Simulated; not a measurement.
# LuNi₂B₂C: band-structure calculation

LuNi₂B₂C (I4/mmm, 6 atoms in the cell), computed with DFT LDA, scalar-relativistic, plane waves, PAW, no spin polarisation.

The structure derives from a Materials Project entry. Figures and captions count atoms from 1; the log counts them from 0 in places.

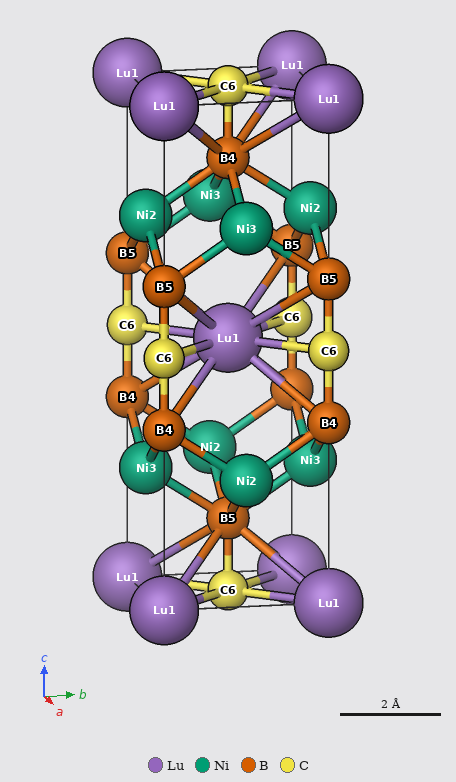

The structure (ball-and-stick view of the cell 2 times as large as that of the calculation, set on its symmetry axes, seen slightly off an axis; atoms are numbered from 1 in the order of the input).

**Input**
```yaml
crystal:
  lattice:
    - [-1.6972551611, 1.6972551611, 5.1854963449]
    - [1.6972551611, -1.6972551611, 5.1854963449]
    - [1.6972551611, 1.6972551611, -5.1854963449]
  atoms:
    - { symbol: Lu, position: [0.0, 0.0, 0.0] }
    - { symbol: Ni, position: [0.75, 0.25, 0.5] }
    - { symbol: Ni, position: [0.25, 0.75, 0.5] }
    - { symbol: B, position: [0.3575254772, 0.3575254772, 0.0] }
    - { symbol: B, position: [0.6424745228, 0.6424745228, 0.0] }
    - { symbol: C, position: [0.5, 0.5, 0.0] }
basis:
  ecutwfc: 420
kpoints:
  mp_grid: { grid: [14, 14, 14] }
  band_path:
    path:
      - [[0.0, 0.0, 0.0], [0.0, 0.0, 0.5], [0.25, 0.25, 0.25], [0.0, 0.5, 0.0], [0.0, 0.0, 0.0], [0.5, 0.5, -0.5], [0.27678265, 0.72321735, -0.27678265]]
      - [[-0.27678265, 0.27678265, 0.27678265], [0.0, 0.0, 0.0]]
      - [[0.0, 0.0, 0.5], [-0.05356531, 0.05356531, 0.5]]
      - [[0.5, 0.5, -0.05356531], [0.5, 0.5, -0.5]]
    npoints: 14
hamiltonian:
  xc: lda
scf:
  occupations: { method: gaussian, width: 0.1 }
  n_extra_bands: 15
output:
  forces: true
  stress: true
  eigenvalues: true
  populations: true
  dos: { projected: true, de: 0.02, nscf_kmesh: { grid: [21, 21, 21] } }
  bader: true
  write_density: true
  write_potential: true
  elf: true
  volumetric_format: npy
```

Launched with:
```bash
dft run input.yaml --threads 2 --pin off --max-ram 5120MiB --backend cpu --events-out ev --progress --plain --runs-dir out
```

**Log**
```
basis.fft_grid_basis auto: the FFT boxes are laid along the combinations [[1, -1, 0], [0, 1, 0], [1, 0, 1]] of the cell's own vectors, 4.801, 5.714 and 3.395 Å long. The dense box has 36×40×24 points. Along the cell's own vectors, as sized, it would have 40×40×40, 1.85 times as many. Of the 16 symmetry operations that the crystal satisfies within crystal.symmetry.tolerance (time reversal apart; of a slab, those that keep its plane) the dense box along the cell's own vectors carries 16, and the one as laid loses 14 of those. basis.fft_grid_basis: typed keeps the cell's own vectors: state it where this run's energies or levels are differenced outside the engine with another run's, or held beside a run that keeps those vectors. Those combinations have planes normal to reciprocal vector 3, as the cell's own vectors have. Each planar average written beside output.write_density, output.write_potential has a row for each plane of the box: 24. The volumetric files lie along those combinations, not along the cell's own vectors: a cube or XSF file states them, and fields.json those of NumPy files.
Lu: projections on atomic orbitals take those of the free atom [Kr 4d10] 4f14 5s2 5p6 5d1 6s2, of charge +0.00 (hamiltonian.pseudopotentials.projection_atoms); the dataset's partial waves leave at most 5.1e-5 of an orbital's norm unspanned inside its sphere
scf.n_extra_bands = 15 over 36 filled bands (N_el = 71.0): the run solves 51 bands
Engine: dft, x86_64-unknown-linux-gnu
Pseudopotentials: kind: paw
Pseudopotential: Lu, paw, valence charge 25, recommended cutoff 420 eV (normal), Lu.paw
Pseudopotential: Ni, paw, valence charge 18, recommended cutoff 420 eV (normal), Ni.paw
Pseudopotential: B, paw, valence charge 3, recommended cutoff 420 eV (normal), B.paw
Pseudopotential: C, paw, valence charge 4, recommended cutoff 420 eV (normal), C.paw
Functional definition: SPW92
  exchange = slater_x
  correlation = pw_c
Crystal: 6 atoms, lattice volume = 59.751 Å³
Basis set: ecut = 420 eV, 1185 PW (Γ), FFT grids on a1−a2, a2, a1+a3
Bands: 51, of which v1, the nominal top of the filled ones, is band 36 counted from 1 (35 counted from 0)
Symmetry: 16 space group operations
Space group: I4/mmm (ITA 139), of the structure as read, at distance tolerance 3.9e-5 Å
k-points: 244 of 2744
Non-local potential: Lu, projectors of the file, l = 0: 3, l = 1: 2, l = 2: 2, l = 3: 3
Non-local potential: Ni, projectors of the file, l = 0: 3, l = 1: 2, l = 2: 3, l = 3: 1
Non-local potential: B, projectors of the file, l = 0: 2, l = 1: 2, l = 2: 1
Non-local potential: C, projectors of the file, l = 0: 2, l = 1: 2, l = 2: 1
PAW form: soft (Blöchl's): semilocal exchange-correlation on the pseudo side does not see the compensation charge
PAW frozen core: Lu, regenerated for the run's functional, and the local potential with it (the file was generated under x = pbe(κ = 0.804, μ = 0.2195149727645171), c = pbe(β = 0.06672455060314922))
PAW frozen core: Ni, regenerated for the run's functional, and the local potential with it (the file was generated under x = pbe(κ = 0.804, μ = 0.2195149727645171), c = pbe(β = 0.06672455060314922))
PAW frozen core: B, regenerated for the run's functional, and the local potential with it (the file was generated under x = pbe(κ = 0.804, μ = 0.2195149727645171), c = pbe(β = 0.06672455060314922))
PAW frozen core: C, regenerated for the run's functional, and the local potential with it (the file was generated under x = pbe(κ = 0.804, μ = 0.2195149727645171), c = pbe(β = 0.06672455060314922))
PAW one-centre angular grid: Lu, 590 points (default); XC on 64 Gauss nodes
PAW one-centre angular grid: Ni, 590 points (default); XC on 64 Gauss nodes
PAW one-centre angular grid: B, 110 points (default); XC on 64 Gauss nodes
PAW one-centre angular grid: C, 110 points (default); XC on 64 Gauss nodes
Initial density: superposition of atomic densities (neutral atoms: chi_scale 0, normalization atom), corrected by the library's trained network
Initial wavefunctions: pseudopotential atomic-orbital guess
Functional: x = slater, c = lda
SCF iter   1: F=—  HF=-26585.685083 eV  |F-HF|=—  |Δ(HF+E_count)|=         —  Δρ=1.20e-2  dr2=4.92e-2  ethr=1.77e-3  ⟨swp⟩=5.3  Hψ=55648  notcnv=0  defer=588
preconditioner: auto → Kerker (q_TF=auto, 2.808 Å⁻¹)  [metal: Δε(μ)=0.003 eV  Ē_g=14.261 eV  σ=0.100 eV  W_gap=0.02  n_scr=24 (ndim 8)  ℏωp=35.0 eV  f_vac=0.000  D(μ)=3.01/eV (n_scr^D=32)]
SCF iter   2: F=—  HF=-26585.674223 eV  |F-HF|=—  |Δ(HF+E_count)|=   1.09e-2  Δρ=4.44e-3  dr2=9.66e-3  ethr=6.94e-5  ⟨swp⟩=2.1  Hψ=24736  notcnv=0  defer=1228
SCF iter   3: F=—  HF=-26585.672942 eV  |F-HF|=—  |Δ(HF+E_count)|=   1.28e-3  Δρ=1.99e-3  dr2=3.93e-3  ethr=1.36e-5  ⟨swp⟩=2.8  Hψ=20306  notcnv=0  defer=1228
SCF iter   4: F=—  HF=-26585.672056 eV  |F-HF|=—  |Δ(HF+E_count)|=   8.86e-4  Δρ=1.20e-3  dr2=1.26e-3  ethr=5.54e-6  ⟨swp⟩=2.9  Hψ=17188  notcnv=0  defer=1228
SCF iter   5: F=—  HF=-26585.671515 eV  |F-HF|=—  |Δ(HF+E_count)|=   5.41e-4  Δρ=4.81e-4  dr2=2.93e-4  ethr=1.77e-6  ⟨swp⟩=2.2  Hψ=20569  notcnv=0  defer=1355
SCF iter   6: F=—  HF=-26585.671482 eV  |F-HF|=—  |Δ(HF+E_count)|=   3.31e-5  Δρ=3.16e-4  dr2=2.91e-5  ethr=4.13e-7  ⟨swp⟩=2.2  Hψ=17242  notcnv=0  defer=1355
SCF iter   7: F=—  HF=-26585.671468 eV  |F-HF|=—  |Δ(HF+E_count)|=   1.33e-5  Δρ=4.53e-5  dr2=2.89e-6  ethr=4.09e-8  ⟨swp⟩=2.1  Hψ=18912  notcnv=0  defer=1379
SCF iter   8: F=—  HF=-26585.671468 eV  |F-HF|=—  |Δ(HF+E_count)|=   5.23e-7  Δρ=2.08e-5  dr2=3.25e-7  ethr=4.07e-9  ⟨swp⟩=2.1  Hψ=18701  notcnv=0  defer=1379
SCF iter   9: F=-26585.671468 eV  HF=-26585.671468 eV  |F-HF|=3.54e-8  |Δ(HF+E_count)|=   9.93e-8  Δρ=3.99e-6  dr2=2.77e-8  ethr=1.41e-10  ⟨swp⟩=17.9  Hψ=129448  notcnv=0
SCF 1 converged in 9 iterations: F = -26585.671468 eV  dr2 = 2.77e-8
  Residual-converged pass: ⟨swp⟩=1.0  Hψ=13421  notcnv=0  max |occ|·‖R‖ = 7.1e-9 eV (tolerance 1.0e-8 eV)  dr2=2.77e-8  dr2_onsite=1.66e-8  max |Δocc| = 4.0e-11
  greatest PAW one-centre occupation: 1.001 electrons in one spin orbital (limit 2), on the Ni atom at site 2 (counted from 0), in its partial waves of l = 1
NSCF: frozen V_eff on 130 k-points
NSCF: frozen V_eff on 726 k-points
SCF converged after 9 iterations
Free energy (F): -26585.671468 eV
Harris-Foulkes:  -26585.671468 eV  (|F-HF|=3.54e-8)
Internal energy: -26585.656006 eV  (E = F + TS)
E sigma→0 (E₀):  -26585.663737 eV
Entropy (-TS):   -0.015462 eV (-2.577 meV/atom)
Fermi energy:    17.069575 eV
--- Per-component energies (eV) ---
  E_band       = -448.994009
  E_kinetic    = 1187.572167
  E_local      = -14186.090952  (includes V_loc(G=0)·N_el)
  E_nonlocal   = 1909.630254
  E_hartree    = 5987.048826
  E_xc         = -504.687720
  E_vxc        = -622.087526  (∫ρ·V_xc dr)
  E_paw        = -10494.848087  (= ΣΔE_a)
  E_vpaw       = -712.116658  (= ΣTr[D̂ρ^β])
  E_aug_tail   = 0.001061  (compensation charges beyond the density's cutoff)
  E_ewald      = -10487.622932
  E_core_change = 3.341377  (= ΣΔE_core)
  E_smearing   = -0.015462  (= −TS)
  E_closure    = -0.000000  (closes the sum)
  Σ components = -26585.671468   (vs F -26585.671468, Δ=0.00e0)
--- Forces (eV/Å), atoms counted from 1 ---
  atom   1  Lu     0.00000000    -0.00000000     0.00000000
  atom   2  Ni    -0.00000000     0.00000000     0.00000000
  atom   3  Ni     0.00000000    -0.00000000    -0.00000000
  atom   4  B     -0.00000000     0.00000000    -0.00352605
  atom   5  B      0.00000000     0.00000000     0.00352605
  atom   6  C      0.00000000     0.00000000     0.00000000
  max |Σ_I F_I| component: 6.07e-18 eV/Å
--- Stress (GPa, compression-positive) ---
       -0.039689      -0.000000       0.000000
       -0.000000      -0.039689      -0.000000
       -0.000000      -0.000000       0.016131
  P = ⅓ Tr σ = -0.0211 GPa (-0.211 kbar)
--- Band table (eV; the first three rows and the last of 244) ---
  k-point 0: bands = ["-86.0131", "-85.9746", "-46.9358", "-46.9358", "-46.7816", "-46.7751", "-46.7751", "-46.7452", "-38.7034", "-9.4908", "-9.3574", "-9.3574", "2.8870", "7.7025", "8.0113", "11.1897", "11.9819", "11.9819", "12.3756", "12.3834", "12.3834", "12.4471", "12.4656", "12.7931", "12.7931", "12.9190", "13.9602", "14.5636", "14.5636", "15.1145", "15.8314", "15.9947", "15.9947", "16.3399", "16.3399", "16.4763", "16.5494", "16.9894", "21.2967", "21.5798", "21.7549", "23.4367", "23.4367", "24.1415", "24.1590", "24.1590", "24.9313", "27.1473", "29.2633", "29.2633", "29.3356"]
  k-point 1: bands = ["-86.0121", "-85.9756", "-46.9369", "-46.9272", "-46.7842", "-46.7807", "-46.7744", "-46.7461", "-38.7020", "-9.4860", "-9.3806", "-9.3743", "3.0144", "7.8177", "8.0050", "11.2483", "11.8585", "11.9967", "12.3742", "12.3858", "12.3864", "12.4400", "12.4626", "12.6924", "12.7787", "13.0053", "14.0061", "14.3834", "14.5385", "15.0867", "15.4689", "15.5331", "15.7900", "15.9080", "16.0861", "16.8528", "17.2581", "17.2883", "21.3081", "21.7202", "22.4712", "22.7774", "23.3974", "23.8989", "24.1803", "24.8390", "25.3615", "27.0727", "28.8234", "29.2938", "29.3457"]
  k-point 2: bands = ["-86.0094", "-85.9782", "-46.9398", "-46.9029", "-46.8096", "-46.7781", "-46.7722", "-46.7486", "-38.6980", "-9.4725", "-9.4414", "-9.4214", "3.3505", "8.0015", "8.1369", "11.4201", "11.4949", "12.0417", "12.3677", "12.3929", "12.3953", "12.4204", "12.4613", "12.5724", "12.7322", "13.1479", "13.8222", "14.0604", "14.4032", "14.8379", "15.0268", "15.0880", "15.4671", "15.6233", "15.7710", "17.0512", "17.5396", "18.5624", "21.2712", "21.9329", "22.1603", "23.2466", "23.2912", "23.5510", "24.7397", "25.2750", "26.4958", "26.7297", "28.8028", "29.4541", "29.4672"]
  k-point 243: bands = ["-86.0131", "-85.9746", "-46.9358", "-46.9358", "-46.7816", "-46.7751", "-46.7751", "-46.7452", "-38.7033", "-9.4989", "-9.3571", "-9.3571", "3.1434", "6.2120", "10.3056", "10.6575", "12.1481", "12.1481", "12.3943", "12.4346", "12.4390", "12.4390", "12.5222", "12.6376", "12.6376", "12.9377", "13.8880", "13.8880", "14.2193", "14.5621", "14.8690", "15.6382", "15.6382", "15.8338", "16.5494", "17.3277", "19.6253", "19.6253", "19.7304", "19.7304", "21.5416", "21.5736", "22.1890", "23.9335", "23.9335", "25.2251", "25.9903", "27.4836", "28.9944", "29.3359", "31.9436"]
--- Löwdin populations: 6 sites ---
  site symbol       q [e]
     0     Lu     24.4713
     1     Ni     17.3233
     2     Ni     17.3233
     3      B      3.5857
     4      B      3.5857
     5      C      4.4000
  spilling = 0.004377 (of n_electrons = 71.000000)
--- Bader charges: 6 sites ---
  site symbol  charge [e]  shift [e]
     0     Lu      1.6886     0.0001
     1     Ni     -0.2189     0.0092
     2     Ni     -0.2188     0.0092
     3      B      0.5503     0.0090
     4      B      0.5503     0.0090
     5      C     -2.3515     0.0005
  estimated error of the sums over rays = 1.2e-3 e
```

**File bader_charges.tsv**
```
# site	symbol	x_ang	y_ang	z_ang	partial_charge_e	electrons	volume_ang3	relative_density_drop	shared_charge_e	partial_wave_shift_e
# quadrature_error_electrons = 1.2e-3
0	Lu	0.0000	0.0000	0.0000	1.68865	69.31135	12.70	-	1.68865	0.00006
1	Ni	0.0000	1.6973	2.5927	-0.21885	28.21885	11.34	-	-0.21885	0.00920
2	Ni	1.6973	0.0000	2.5927	-0.21885	28.21885	11.34	-	-0.21885	0.00920
3	B	0.0000	0.0000	3.7079	0.55029	4.44971	5.87	-	0.55029	0.00900
4	B	0.0000	0.0000	6.6631	0.55027	4.44973	5.87	-	0.55027	0.00900
5	C	0.0000	0.0000	5.1855	-2.35150	8.35150	12.61	-	-2.35150	0.00045
```

**File populations.tsv**
```
# site	symbol	l	j	q
# orbitals = lowdin
# n_electrons = 71.000000
# spilling = 0.004377
# projection_atom_Lu: [Kr 4d10] 4f14 5s2 5p6 5d1 6s2
0	Lu	0_5S	-	1.977264
0	Lu	0_6S	-	0.345828
0	Lu	1_5P	-	5.984851
0	Lu	2_5D	-	2.187215
0	Lu	3_4F	-	13.976158
1	Ni	0_3S	-	1.982666
1	Ni	0_4S	-	0.516827
1	Ni	1_3P	-	5.989106
1	Ni	2_3D	-	8.834700
2	Ni	0_3S	-	1.982666
2	Ni	0_4S	-	0.516827
2	Ni	1_3P	-	5.989106
2	Ni	2_3D	-	8.834700
3	B	0_2S	-	0.903405
3	B	1_2P	-	2.682257
4	B	0_2S	-	0.903405
4	B	1_2P	-	2.682257
5	C	0_2S	-	0.986404
5	C	1_2P	-	3.413599
```

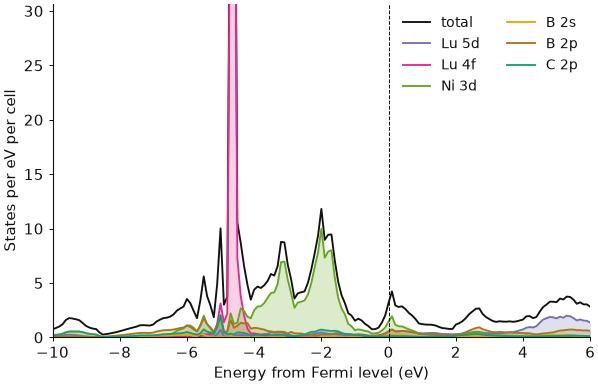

Density of states (projected on Löwdin-orthogonalised atomic shells), with energies from the Fermi level. There are states at the Fermi level: a metal at this level of theory.

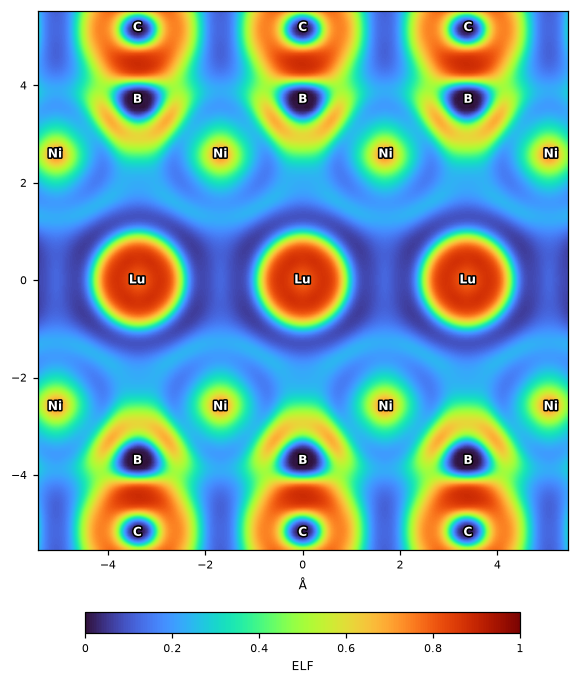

Electron localisation function on the (100) plane of the conventional cell. Atoms in the plane: Lu, Ni, B and C. B–C (1.48 Å): the ELF peaks at about 0.90 between the atoms, which marks a shared electron pair. Ni–B (2.03 Å): the ELF is about 0.35 at the midpoint. The strong features right at Lu and Ni lie inside the PAW spheres (semicore, d or f shells) and say nothing about bonding. The fields are those of the smooth PAW valence density.

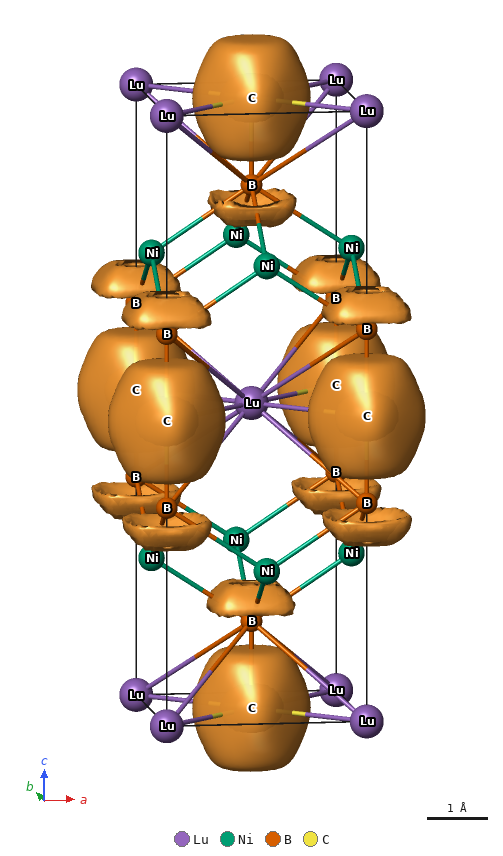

Isosurface of the ELF at 0.65 (orange), seen at an oblique angle. Only the valence region is drawn (cores and ρ < 0.01 e/Å³ removed). Sticks mark near contacts. The outline is the cell set on symmetry axes. Along the contacts the grid gives the following. B–C (1.48 Å): the ELF peaks at about 0.90 between the atoms, which marks a covalent bond. Ni–B (2.03 Å): the ELF is about 0.35 at the midpoint.

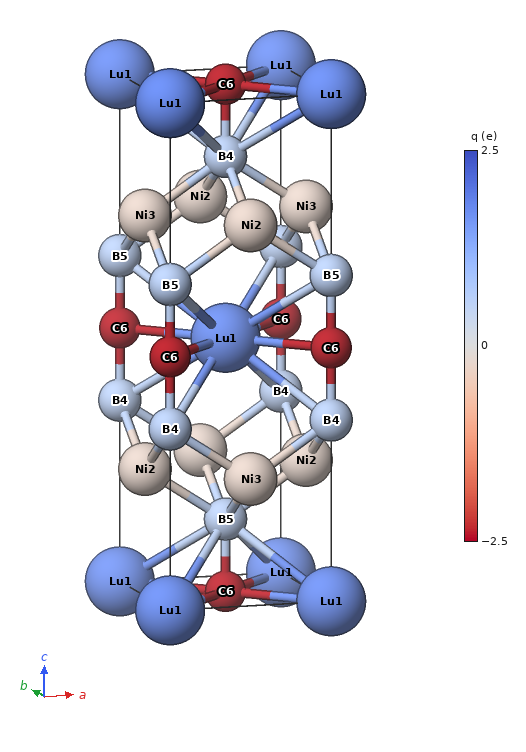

Bader charges, as the colour of each atom (ball-and-stick view of the cell 2 times as large as that of the calculation, set on its symmetry axes, seen slightly off an axis; atoms are numbered from 1 in the order of the input). By element: Lu +1.69, Ni −0.22, B +0.55 and C −2.35 e.

**Key numbers**

- outcome: converged
- space group (tolerance 0.01 Å): I4/mmm (139)
- electrons treated: 71
- free energy: −26585.6715 eV
- Fermi energy: 17.070 eV
- gap on the k-point mesh: none (metallic)
- pressure: −0.02 GPa
- largest force (length of the vector): 0.004 eV/Å
- hardware: 2 threads of Intel Xeon @ 2.50GHz (Skylake/Cascade Lake), 189 GiB of memory available, shared host
- wall time: 4.2 min (CPU time 8.2 min)
- peak memory: 1.4 GiB

The run has no spin polarisation, so a magnetic state may lie lower.
